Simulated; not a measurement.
# NH3 (triplet): one geometry, many settings at distance H1–H2 along a hydrogen transfer = 1.182 Å

Aim: run NH3 (triplet) at one geometry under a spread of methods and options, and see what each costs and gives.

Method: the settings change from run to run; program: unnamed code, Gaussian basis.

7 further runs of the same task are left out: 7 that didn't finish.

## (1) What is computed

The geometry derives from fragments relaxed apart (PBE0/def2-TZVP) and kept rigid, so it is no stationary point. A hydrogen atom is moved between rigid fragments.

4 atoms, charge 0, spin multiplicity 3.

Atoms are counted from 1 here; the program's logs count them from 0.

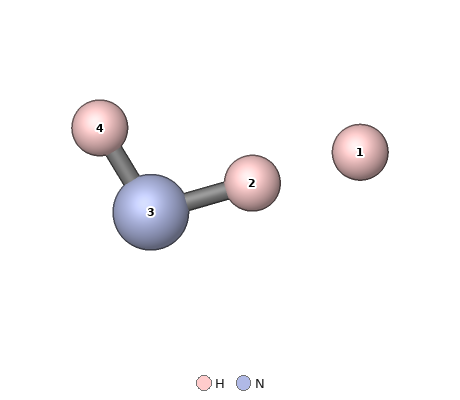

The geometry (hydrogen pink, nitrogen light blue); atoms are numbered from 1 in the order of the file.

## (2) MRCISD+Q(relaxed)(8,5)/6-31G

Input file in.yaml:

```yaml
crystal:
  periodic: [false, false, false]
  atoms:
    - {symbol: H, position_ang: [-2.109225, 0.059434, 0.000000]}
    - {symbol: H, position_ang: [-0.927225, 0.059434, 0.000000]}
    - {symbol: N, position_ang: [0.185775, 0.059434, 0.000000]}
    - {symbol: H, position_ang: [0.454857, -0.944792, 0.000000]}
basis:
  gaussian: {orbitals: 6-31G}
magnetization: {spin_polarized: false, initial_magnetization: 2}
correlation: {method: fic_mrcisd_q_relaxed, electrons: outside_noble_gas, active_space: {window: {electrons: 8, orbitals: 5}}}
```

Command:

```console
> dft run in.yaml --threads 1 --pin off --events-out ev --progress --plain --max-ram 2393MiB
```

What it wrote, shortened:

```text
Functional definition: HF
  name "HF"
  cite "Fock, Z. Phys. 61, 126 (1930) doi:10.1007/BF01340294"
  parent pbe
[...]
228 factors; integrals over basis functions are off by at most 4.6e-4 eV
[...]
mean field -1523.93776286 eV, -56.0036798231 hartree, gradient 6.8e-6 eV, S^2 2.000000; 0 other end points of the search recorded, 0 dependent functions left out
reference -1523.93776286 eV, -56.0036798231 hartree; 6, 4 occupied and 9, 11 virtual orbitals, 228 factors
state -1523.93776286 eV, -56.0036798231 hartree
contracted CI cycle   1: correlation 0.00000000 eV, 0.0000000000 hartree, residual 1.44e1 eV
contracted CI cycle   2: correlation -2.82234592 eV, -0.1037192996 hartree, residual 2.79e0 eV
[...]
contracted CI cycle   4: correlation -2.99641713 eV, -0.1101162984 hartree, residual 3.41e-1 eV
contracted CI cycle   5: correlation -2.99915185 eV, -0.1102167977 hartree, residual 1.38e-1 eV
contracted CI cycle   6: correlation -2.99964269 eV, -0.1102348356 hartree, residual 5.63e-2 eV
contracted CI cycle   7: correlation -2.99972805 eV, -0.1102379727 hartree, residual 2.61e-2 eV
contracted CI cycle   8: correlation -2.99974232 eV, -0.1102384970 hartree, residual 8.01e-3 eV
contracted CI cycle   9: correlation -2.99974365 eV, -0.1102385458 hartree, residual 2.33e-3 eV
contracted CI cycle  10: correlation -2.99974376 eV, -0.1102385498 hartree, residual 6.80e-4 eV
state -1523.93776286 eV, -56.0036798231 hartree; corrected -1527.09962328 eV, -56.1198760502 hartree
Total energy: -1527.09962328 eV, -56.1198760502 hartree
```

Run time: 0.36 s. Hardware: 1 thread of Arm Neoverse V1, shared host.

From the report: 8 determinants; active occupations 2.00, 2.00, 2.00, 1.00, 1.00.

## (3) BCCD(T) on ROHF/def2-SVPD

Edit in.yaml of step 2 so:

```diff
@@ -8,4 +8,5 @@
 basis:
-  gaussian: {orbitals: 6-31G}
+  gaussian: {orbitals: def2-SVPD}
 magnetization: {spin_polarized: false, initial_magnetization: 2}
-correlation: {method: fic_mrcisd_q_relaxed, electrons: outside_noble_gas, active_space: {window: {electrons: 8, orbitals: 5}}}
+correlation: {method: bccd_t, electrons: outside_noble_gas}
+output: {forces: true}
```

Same command.

What it wrote, shortened:

```text
Functional definition: HF
  name "HF"
  cite "Fock, Z. Phys. 61, 126 (1930) doi:10.1007/BF01340294"
  parent pbe
[...]
434 factors; integrals over basis functions are off by at most 1.3e-3 eV
[...]
mean field -1523.64042798 eV, -55.9927529676 hartree, gradient 1.2e-6 eV, S^2 2.000000; 1 other end points of the search recorded, 0 dependent functions left out
[...]
Total energy: -1529.00357256 eV, -56.1898448958 hartree
Atom 0 at    -2.109225     0.059434     0.000000 Å, force    -0.399469    -0.074216    -0.000000 eV/Å
Atom 1 at    -0.927225     0.059434     0.000000 Å, force     1.036420    -0.085663     0.000000 eV/Å
Atom 2 at     0.185775     0.059434     0.000000 Å, force    -0.359768     0.112727    -0.000000 eV/Å
Atom 3 at     0.454857    -0.944792     0.000000 Å, force    -0.277184     0.047151     0.000000 eV/Å
Dipole moment:    -0.128536    -0.285965    -0.000000 e Å
```

It took 3.9 s on 1 thread of Arm Neoverse V1, shared host.

From the report: correlation -5.3631 eV; largest double amplitude 0.03.

## (4) CISDT/6-31G

Edit in.yaml of step 3 so:

```diff
@@ -8,5 +8,4 @@
 basis:
-  gaussian: {orbitals: def2-SVPD}
+  gaussian: {orbitals: 6-31G}
 magnetization: {spin_polarized: false, initial_magnetization: 2}
-correlation: {method: bccd_t, electrons: outside_noble_gas}
-output: {forces: true}
+correlation: {active_space: {ras: {orbitals: [3, 2, 9], electrons: 8, max_holes: 3, max_particles: 3}, fixed_orbitals: true}}
```

The command is unchanged.

What it wrote, shortened:

```text
Functional definition: HF
  name "HF"
  cite "Fock, Z. Phys. 61, 126 (1930) doi:10.1007/BF01340294"
  parent pbe
[...]
228 factors; integrals over basis functions are off by at most 4.6e-4 eV
[...]
mean field -1523.93776286 eV, -56.0036798231 hartree, gradient 6.8e-6 eV, S^2 2.000000; 0 other end points of the search recorded, 0 dependent functions left out
reference -1523.93776286 eV, -56.0036798231 hartree; 6, 4 occupied and 9, 11 virtual orbitals, 228 factors
state -1527.03580185 eV, -56.1175306560 hartree
Total energy: -1527.03580185 eV, -56.1175306560 hartree
```

It took 0.48 s on 1 thread of Arm Neoverse V1, shared host.

From the report: 32,576 determinants.

## (5) CASSCF(6,8)/def2-mTZVP

Edit in.yaml of step 4 so:

```diff
@@ -8,4 +8,5 @@
 basis:
-  gaussian: {orbitals: 6-31G}
+  gaussian: {orbitals: def2-mTZVP}
 magnetization: {spin_polarized: false, initial_magnetization: 2}
-correlation: {active_space: {ras: {orbitals: [3, 2, 9], electrons: 8, max_holes: 3, max_particles: 3}, fixed_orbitals: true}}
+correlation: {active_space: {window: {electrons: 6, orbitals: 8}}}
+accuracy: high
```

Same command.

What it wrote, shortened:

```text
Functional definition: HF
  name "HF"
  cite "Fock, Z. Phys. 61, 126 (1930) doi:10.1007/BF01340294"
  parent pbe
[...]
482 factors; integrals over basis functions are off by at most 3.7e-9 eV
[...]
mean field -1525.11976066 eV, -56.0471174410 hartree, gradient 1.6e-8 eV, S^2 2.000000; 0 other end points of the search recorded, 0 dependent functions left out
reference -1525.11976066 eV, -56.0471174410 hartree; 6, 4 occupied and 22, 24 virtual orbitals, 482 factors
state -1527.08796185 eV, -56.1194475005 hartree
Total energy: -1527.08796185 eV, -56.1194475005 hartree
```

Run time: 6 s. Hardware: 1 thread of Arm Neoverse V1, shared host.

From the report: 3,136 determinants; active occupations 1.97, 1.96, 1.00, 0.99, 0.03, 0.03, 0.01, 0.00.

## (6) MP2 on UHF/def2-SVPD

Edit in.yaml of step 5 so:

```diff
@@ -8,5 +8,6 @@
 basis:
-  gaussian: {orbitals: def2-mTZVP}
-magnetization: {spin_polarized: false, initial_magnetization: 2}
-correlation: {active_space: {window: {electrons: 6, orbitals: 8}}}
+  gaussian: {orbitals: def2-SVPD, point_charges: [{charge: -1.00, position_ang: [3.620, -0.834, 0.008]}]}
+magnetization: {spin_polarized: true, initial_magnetization: 2}
+correlation: {method: mp2, electrons: outside_noble_gas}
 accuracy: high
+scf: {lower_state_search: off}
```

Launched as before.

What it wrote, shortened:

```text
Functional definition: HF
  name "HF"
  cite "Fock, Z. Phys. 61, 126 (1930) doi:10.1007/BF01340294"
  parent pbe
[...]
832 factors; integrals over basis functions are off by at most 3.3e-9 eV
[...]
mean field -1523.94151552 eV, -56.0038177308 hartree, gradient 1.5e-8 eV, S^2 2.042973; 0 other end points of the search recorded, 0 dependent functions left out
1 core orbitals not correlated: weight in the atoms' cores, before any rotation towards them, 1.000 or more for the frozen orbitals, at most 0.000 for the correlated occupied ones
reference -1523.94151552 eV, -56.0038177308 hartree; 5, 3 occupied and 38, 40 virtual orbitals, 832 factors
second order -4.35287206 eV of doubles, -0.00000000 eV of singles
Total energy: -1528.29438759 eV, -56.1637828287 hartree
Checks for a lower state left out: stability, starts, cluster_reference, orbital_swaps, neighbouring_geometries, increment
```

Run time: 0.3 s. Hardware: 1 thread of Arm Neoverse V1, shared host.

From the report: ⟨S²⟩ of the determinant 2.043 (pure triplet: 2.00).

(Continued in part 2 of 3.)
